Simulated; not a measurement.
## Run report: Ga$_{4}$AsP$_{3}$, geometry relaxation (part 1 of 2)

Ga$_{4}$AsP$_{3}$ (8 atoms in the cell), computed with DFT, PBE, dispersion d3bj, plane waves, PAW, no spin polarisation.

The structure was made by a generator, so it may or may not be a known phase. Figures and captions count atoms from 1; the log counts them from 0 in places.

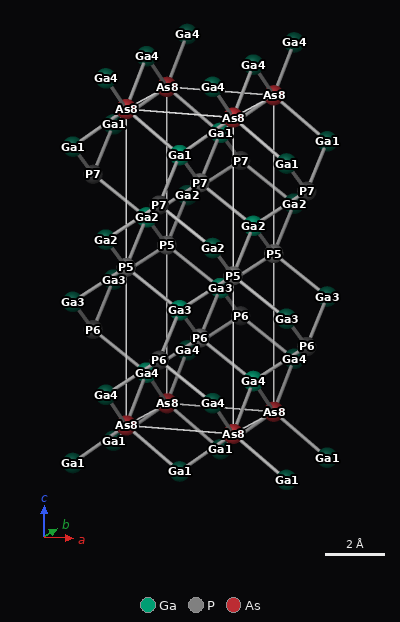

The starting structure (ball-and-stick view of the cell of the calculation, seen slightly off an axis; neighbours outside the cell are drawn fainter; atoms are numbered from 1 in the order of the input). Near neighbours in the crystal (not all of them lie inside the picture): Ga has 2 As at 2.46 Å and 2 P at 2.39 Å; Ga has 4 P at 2.39 to 2.40 Å; P has 4 Ga at 2.39 to 2.40 Å; As has 4 Ga at 2.46 Å.

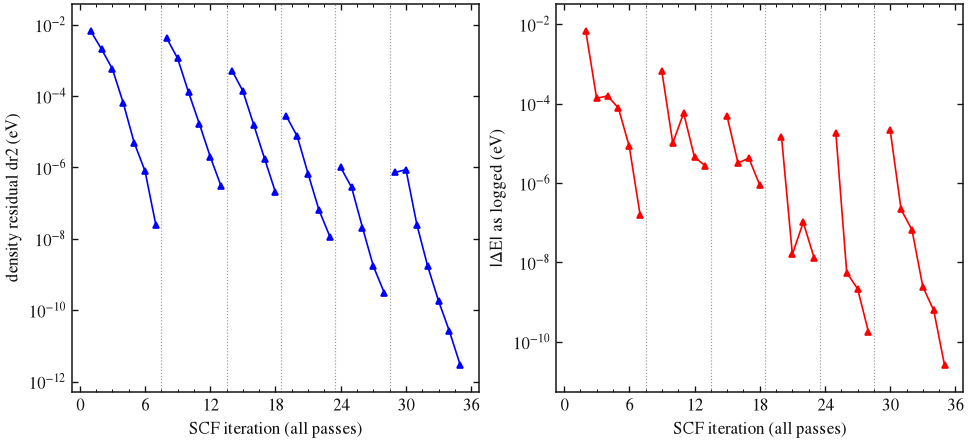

Convergence of the self-consistent field: density residual dr2 and size of the energy change against the SCF iteration. The dotted lines part the SCF passes of the relaxation: geometry steps, rejected trials and re-solves on a re-selected basis. The 6 passes take 5 to 7 iterations each, 35 in all.

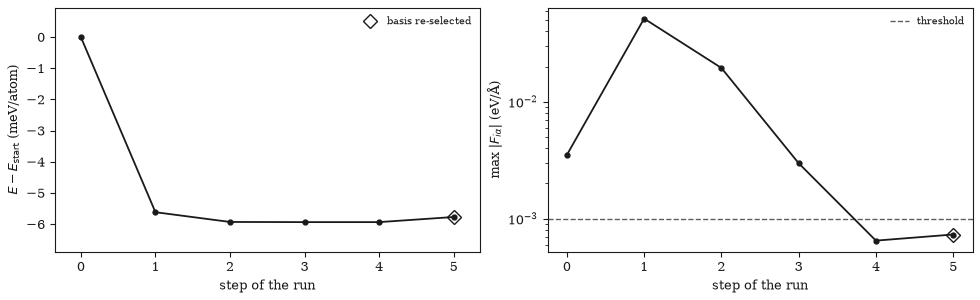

Progress of the relaxation, step by step (the first geometry is step 0 here and step 1 in the log).

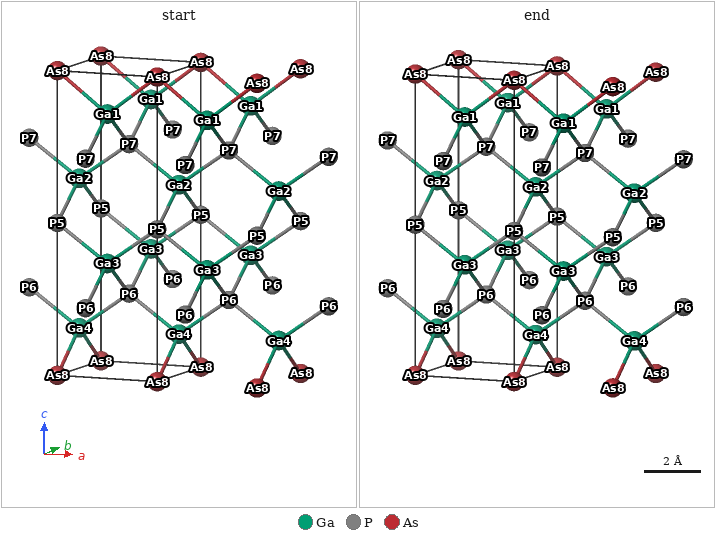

Before (left) and after (right) the relaxation, at one scale (ball-and-stick view of the cell of the calculation, repeated 2 × 1 × 1, with bonded neighbours outside it, seen slightly off an axis). After 4 geometry steps the energy has fallen by 5.9 meV per atom. Largest force component: 0.0035 eV/Å at the start, 0.00073 eV/Å at the end. Pressure: −2.50 GPa at the start and 0.00 GPa at the end. No atom moves by more than 0.005 Å relative to the cell. The volume changes by −3.3 %, with a = b 3.935 → 3.891 Å (−1.1 %), c 11.130 → 11.004 Å (−1.1 %). Distances before and after: Ga1–P7 2.394 → 2.367 Å, Ga2–P7 2.395 → 2.368 Å, Ga1–As8 2.456 → 2.429 Å. The space group stays P-4m2 (No. 115). A last SCF at the same geometry on a re-selected plane-wave basis shifts the energy by +0.2 meV per atom. (Atoms are counted from 1 in the order of the input.)

The input that produced these results follows, with the program's output.

**Input**
```yaml
crystal:
  lattice:
    - [3.9346743264, 0.0, 0.0]
    - [0.0, 3.9346743264, 0.0]
    - [0.0, 0.0, 11.129601631]
  atoms:
    - { symbol: Ga, position: [0.5, 0.0, 0.8679635847] }
    - { symbol: Ga, position: [0.0, 0.5, 0.6225674064] }
    - { symbol: Ga, position: [0.5, 0.0, 0.3774325936] }
    - { symbol: Ga, position: [0.0, 0.5, 0.1320364153] }
    - { symbol: P, position: [0.0, 0.0, 0.5] }
    - { symbol: P, position: [0.5, 0.5, 0.254657989] }
    - { symbol: P, position: [0.5, 0.5, 0.745342011] }
    - { symbol: As, position: [0.0, 0.0, 0.0] }
basis:
  ecutwfc: 420
kpoints:
  mp_grid: { grid: [8, 8, 4] }
hamiltonian:
  xc: pbe
  dispersion: d3bj
scf:
  occupations: { method: fixed }
output:
  forces: true
  eigenvalues: true
  stress: true
relax:
  adjacent_minimum: "off"
  f_tol: 0.001
  max_steps: 60
  cell: { stress_tol: 0.01 }
```

Launched with:
```bash
dft run input.yaml --threads 1 --pin off --max-ram 2560MiB --backend cpu --events-out ev --progress --plain --runs-dir out
```

**Log**
```
Engine: dft, x86_64-unknown-linux-gnu
Pseudopotentials: kind: paw
Pseudopotential: Ga, paw, valence charge 13, recommended cutoff 420 eV (normal), Ga.paw
Pseudopotential: P, paw, valence charge 5, recommended cutoff 420 eV (normal), P.paw
Pseudopotential: As, paw, valence charge 15, recommended cutoff 420 eV (normal), As.paw
Functional definition: PBE
  parameter kappa = 0.804
  parameter beta = 0.06672455060314922
  exchange = pbe_x(kappa = kappa, mu = beta*pi^2/3)
  correlation = pbe_c(beta = beta)
Crystal: 8 atoms, lattice volume = 172.305 Å³
Basis set: ecut = 420 eV, 3413 PW (Γ), exchange–correlation on 54×54×150 points (8 copies of the dense FFT grid, shifted against one another)
Bands: 50, of which v1, the nominal top of the filled ones, is band 41 counted from 1 (40 counted from 0)
Symmetry: 8 space group operations
Space group: P-4m2 (ITA 115), of the structure as read, at distance tolerance 5.6e-5 Å
k-points: 45 of 256 (time reversal used)
Non-local potential: Ga, projectors of the file, l = 0: 2, l = 1: 2, l = 2: 3, l = 3: 1
Non-local potential: P, projectors of the file, l = 0: 2, l = 1: 2, l = 2: 2
Non-local potential: As, projectors of the file, l = 0: 2, l = 1: 2, l = 2: 3, l = 3: 1
PAW form: soft (Blöchl's): semilocal exchange-correlation on the pseudo side does not see the compensation charge
PAW one-centre angular grid: Ga, 590 points (default); XC on 64 Gauss nodes
PAW one-centre angular grid: P, 110 points (default); XC on 64 Gauss nodes
PAW one-centre angular grid: As, 590 points (default); XC on 64 Gauss nodes
Initial density: superposition of atomic densities (neutral atoms: chi_scale 0, normalization atom), corrected by the library's trained network
Initial wavefunctions: pseudopotential atomic-orbital guess
Functional: x = pbe(κ = 0.804, μ = 0.2195149727645171), c = pbe(β = 0.06672455060314922)
SCF iter   1: F=—  HF=-22260.948849 eV  |F-HF|=—  |Δ(HF+E_count)|=         —  Δρ=1.52e-3  dr2=6.72e-3  ethr=1.77e-3  ⟨swp⟩=5.5  Hψ=7625  notcnv=0  defer=259
preconditioner: auto → Resta (q_TF=auto, 2.411 Å⁻¹)  ε∞=3.9  [insulator: Δε(μ)=1.161 eV  Ē_g=13.993 eV  n_scr=48 (ndim 8)  ℏωp=24.0 eV  f_vac=0.031  ε∞_Penn≈3.9]
SCF iter   2: F=—  HF=-22260.942071 eV  |F-HF|=—  |Δ(HF+E_count)|=   6.78e-3  Δρ=9.99e-4  dr2=2.08e-3  ethr=8.20e-6  ⟨swp⟩=2.9  Hψ=4557  notcnv=0  defer=315
SCF iter   3: F=—  HF=-22260.941935 eV  |F-HF|=—  |Δ(HF+E_count)|=   1.36e-4  Δρ=4.40e-4  dr2=5.77e-4  ethr=2.53e-6  ⟨swp⟩=2.0  Hψ=3804  notcnv=0  defer=315
SCF iter   4: F=—  HF=-22260.942092 eV  |F-HF|=—  |Δ(HF+E_count)|=   1.57e-4  Δρ=1.71e-4  dr2=6.42e-5  ethr=7.04e-7  ⟨swp⟩=2.0  Hψ=2878  notcnv=0  defer=315
SCF iter   5: F=—  HF=-22260.942170 eV  |F-HF|=—  |Δ(HF+E_count)|=   7.77e-5  Δρ=4.31e-5  dr2=5.00e-6  ethr=7.83e-8  ⟨swp⟩=2.0  Hψ=3722  notcnv=0  defer=290
SCF iter   6: F=—  HF=-22260.942178 eV  |F-HF|=—  |Δ(HF+E_count)|=   8.35e-6  Δρ=1.20e-5  dr2=7.94e-7  ethr=6.10e-9  ⟨swp⟩=2.2  Hψ=3971  notcnv=0  defer=298
SCF iter   7: F=-22260.942178 eV  HF=-22260.942178 eV  |F-HF|=3.35e-8  |Δ(HF+E_count)|=   1.56e-7  Δρ=4.18e-6  dr2=2.43e-8  ethr=1.22e-10  ⟨swp⟩=13.0  Hψ=14056  notcnv=0
SCF 1 converged in 7 iterations: F = -22260.942178 eV  dr2 = 2.43e-8
  greatest PAW one-centre occupation: 0.999 electrons in one spin orbital (limit 2), on the As atom at site 7 (counted from 0), in its partial waves of l = 2
relax step   1: F+E_penalty+E_count = -22260.94217839 eV  Δ(F+E_penalty+E_count) = +0.000e0 eV  max|allowed force component| = 3.507e-3 eV/Å  Δτ_max = 0.0000 Å  P = -2.495 GPa  Ω = 172.305 Å³  (7 SCF iters, dr2 threshold 1.00e-7 eV, accepted)
Crystal: 8 atoms, lattice volume = 167.736 Å³
Basis set: ecut = 420 eV, 3325 PW (Γ), exchange–correlation on 54×54×150 points (8 copies of the dense FFT grid, shifted against one another)
Initial density: handed on by an earlier stage of this run
Initial wavefunctions: those handed on with the density
iter 1 solved again at ethr=5.13e-6 eV; its pass at ethr=3.10e-3 eV (dr2=4.21e-3 eV) is discarded
SCF iter   1: F=—  HF=-22260.987691 eV  |F-HF|=—  |Δ(HF+E_count)|=         —  Δρ=1.27e-3  dr2=4.20e-3  ethr=5.13e-6  ⟨swp⟩=2.9  Hψ=9127  notcnv=0  defer=315
preconditioner: auto → Resta (q_TF=auto, 2.422 Å⁻¹)  ε∞=4.0  [insulator: Δε(μ)=1.375 eV  Ē_g=14.075 eV  n_scr=48 (ndim 8)  ℏωp=24.3 eV  f_vac=0.016  ε∞_Penn≈4.0]
SCF iter   2: F=—  HF=-22260.987041 eV  |F-HF|=—  |Δ(HF+E_count)|=   6.49e-4  Δρ=7.18e-4  dr2=1.14e-3  ethr=5.12e-6  ⟨swp⟩=2.0  Hψ=2488  notcnv=0  defer=314
SCF iter   3: F=—  HF=-22260.987031 eV  |F-HF|=—  |Δ(HF+E_count)|=   1.02e-5  Δρ=1.99e-4  dr2=1.29e-4  ethr=1.39e-6  ⟨swp⟩=2.0  Hψ=2702  notcnv=0  defer=312
SCF iter   4: F=—  HF=-22260.987089 eV  |F-HF|=—  |Δ(HF+E_count)|=   5.79e-5  Δρ=9.10e-5  dr2=1.67e-5  ethr=1.57e-7  ⟨swp⟩=2.0  Hψ=3699  notcnv=0  defer=306
SCF iter   5: F=—  HF=-22260.987093 eV  |F-HF|=—  |Δ(HF+E_count)|=   4.46e-6  Δρ=3.95e-5  dr2=2.00e-6  ethr=2.04e-8  ⟨swp⟩=2.0  Hψ=3713  notcnv=0  defer=305
SCF iter   6: F=-22260.987097 eV  HF=-22260.987096 eV  |F-HF|=4.89e-7  |Δ(HF+E_count)|=   2.72e-6  Δρ=1.37e-5  dr2=2.98e-7  ethr=9.76e-10  ⟨swp⟩=12.4  Hψ=12579  notcnv=0
SCF 2 converged in 6 iterations: F = -22260.987097 eV  dr2 = 2.98e-7
relax step   2: F+E_penalty+E_count = -22260.98709670 eV  Δ(F+E_penalty+E_count) = -4.492e-2 eV  max|allowed force component| = 5.147e-2 eV/Å  Δτ_max = 0.0039 Å  P = -0.546 GPa  Ω = 167.736 Å³  energy of the carried Pulay correction = +1.054e-3 eV  (6 SCF iters, dr2 threshold 8.00e-7 eV, accepted)
Crystal: 8 atoms, lattice volume = 166.479 Å³
iter 1 solved again at ethr=6.12e-7 eV; its pass at ethr=3.10e-3 eV (dr2=5.02e-4 eV) is discarded
SCF iter   1: F=—  HF=-22260.989638 eV  |F-HF|=—  |Δ(HF+E_count)|=         —  Δρ=6.55e-4  dr2=5.21e-4  ethr=6.12e-7  ⟨swp⟩=2.5  Hψ=8483  notcnv=0  defer=311
preconditioner: auto → Resta (q_TF=auto, 2.425 Å⁻¹)  ε∞=4.0  [insulator: Δε(μ)=1.423 eV  Ē_g=14.102 eV  n_scr=48 (ndim 8)  ℏωp=24.4 eV  f_vac=0.019  ε∞_Penn≈4.0]
SCF iter   2: F=—  HF=-22260.989591 eV  |F-HF|=—  |Δ(HF+E_count)|=   4.75e-5  Δρ=3.37e-4  dr2=1.39e-4  ethr=6.12e-7  ⟨swp⟩=1.9  Hψ=2301  notcnv=0  defer=312
SCF iter   3: F=—  HF=-22260.989594 eV  |F-HF|=—  |Δ(HF+E_count)|=   3.19e-6  Δρ=7.75e-5  dr2=1.57e-5  ethr=1.70e-7  ⟨swp⟩=2.2  Hψ=2842  notcnv=0  defer=314
SCF iter   4: F=—  HF=-22260.989598 eV  |F-HF|=—  |Δ(HF+E_count)|=   4.24e-6  Δρ=2.75e-5  dr2=1.75e-6  ethr=1.92e-8  ⟨swp⟩=2.1  Hψ=3695  notcnv=0  defer=314
SCF iter   5: F=-22260.989599 eV  HF=-22260.989599 eV  |F-HF|=6.88e-8  |Δ(HF+E_count)|=   8.89e-7  Δρ=1.33e-5  dr2=2.01e-7  ethr=9.24e-10  ⟨swp⟩=12.0  Hψ=12744  notcnv=0
SCF 3 converged in 5 iterations: F = -22260.989599 eV  dr2 = 2.01e-7
relax step   3: F+E_penalty+E_count = -22260.98959927 eV  Δ(F+E_penalty+E_count) = -2.503e-3 eV  max|allowed force component| = 1.948e-2 eV/Å  Δτ_max = 0.0072 Å  P = +0.040 GPa  Ω = 166.479 Å³  energy of the carried Pulay correction = +1.349e-3 eV  (5 SCF iters, dr2 threshold 7.57e-7 eV, accepted)
Crystal: 8 atoms, lattice volume = 166.551 Å³
iter 1 solved again at ethr=3.11e-8 eV; its pass at ethr=3.10e-3 eV (dr2=2.55e-5 eV) is discarded
SCF iter   1: F=—  HF=-22260.989626 eV  |F-HF|=—  |Δ(HF+E_count)|=         —  Δρ=2.07e-4  dr2=2.73e-5  ethr=3.11e-8  ⟨swp⟩=2.5  Hψ=7493  notcnv=0  defer=296
preconditioner: auto → Resta (q_TF=auto, 2.424 Å⁻¹)  ε∞=4.0  [insulator: Δε(μ)=1.423 eV  Ē_g=14.101 eV  n_scr=48 (ndim 8)  ℏωp=24.4 eV  f_vac=0.020  ε∞_Penn≈4.0]
SCF iter   2: F=—  HF=-22260.989641 eV  |F-HF|=—  |Δ(HF+E_count)|=   1.47e-5  Δρ=1.06e-4  dr2=7.50e-6  ethr=3.11e-8  ⟨swp⟩=1.6  Hψ=2355  notcnv=0  defer=162
SCF iter   3: F=—  HF=-22260.989641 eV  |F-HF|=—  |Δ(HF+E_count)|=   1.61e-8  Δρ=1.95e-5  dr2=6.63e-7  ethr=9.15e-9  ⟨swp⟩=2.0  Hψ=3369  notcnv=0  defer=180
SCF iter   4: F=—  HF=-22260.989641 eV  |F-HF|=—  |Δ(HF+E_count)|=   1.02e-7  Δρ=6.74e-6  dr2=6.42e-8  ethr=8.09e-10  ⟨swp⟩=2.0  Hψ=3716  notcnv=0  defer=180
SCF iter   5: F=-22260.989641 eV  HF=-22260.989641 eV  |F-HF|=5.82e-10  |Δ(HF+E_count)|=   1.31e-8  Δρ=2.64e-6  dr2=1.16e-8  ethr=2.89e-11  ⟨swp⟩=10.6  Hψ=11951  notcnv=0
SCF 4 converged in 5 iterations: F = -22260.989641 eV  dr2 = 1.16e-8
relax step   4: F+E_penalty+E_count = -22260.98964098 eV  Δ(F+E_penalty+E_count) = -4.170e-5 eV  max|allowed force component| = 2.982e-3 eV/Å  Δτ_max = 0.0025 Å  P = +0.006 GPa  Ω = 166.551 Å³  energy of the carried Pulay correction = +1.332e-3 eV  (5 SCF iters, dr2 threshold 2.37e-8 eV, accepted)
Crystal: 8 atoms, lattice volume = 166.565 Å³
iter 1 solved again at ethr=1.14e-9 eV; its pass at ethr=3.10e-3 eV (dr2=9.37e-7 eV) is discarded
SCF iter   1: F=—  HF=-22260.989621 eV  |F-HF|=—  |Δ(HF+E_count)|=         —  Δρ=4.01e-5  dr2=1.00e-6  ethr=1.14e-9  ⟨swp⟩=3.4  Hψ=8765  notcnv=0  defer=153
preconditioner: auto → Resta (q_TF=auto, 2.424 Å⁻¹)  ε∞=4.0  [insulator: Δε(μ)=1.422 eV  Ē_g=14.101 eV  n_scr=48 (ndim 8)  ℏωp=24.4 eV  f_vac=0.020  ε∞_Penn≈4.0]
SCF iter   2: F=—  HF=-22260.989640 eV  |F-HF|=—  |Δ(HF+E_count)|=   1.83e-5  Δρ=2.06e-5  dr2=2.76e-7  ethr=1.14e-9  ⟨swp⟩=1.8  Hψ=2660  notcnv=0  defer=153
SCF iter   3: F=—  HF=-22260.989640 eV  |F-HF|=—  |Δ(HF+E_count)|=   5.56e-9  Δρ=3.23e-6  dr2=2.07e-8  ethr=3.36e-10  ⟨swp⟩=2.9  Hψ=3717  notcnv=0  defer=153
SCF iter   4: F=—  HF=-22260.989640 eV  |F-HF|=—  |Δ(HF+E_count)|=   2.16e-9  Δρ=1.05e-6  dr2=1.71e-9  ethr=2.52e-11  ⟨swp⟩=2.2  Hψ=3948  notcnv=0  defer=153
SCF iter   5: F=-22260.989640 eV  HF=-22260.989640 eV  |F-HF|=1.16e-10  |Δ(HF+E_count)|=  1.78e-10  Δρ=4.16e-7  dr2=3.10e-10  ethr=1.00e-12  ⟨swp⟩=9.2  Hψ=11484  notcnv=0
SCF 5 converged in 5 iterations: F = -22260.989640 eV  dr2 = 3.10e-10
```

The run behind this (8 atoms in its input) took 4.5 min of wall time on one thread of Intel Xeon at 2.7 GHz, with a peak memory of 0.6 GiB. The host was shared, and the program was a development build.
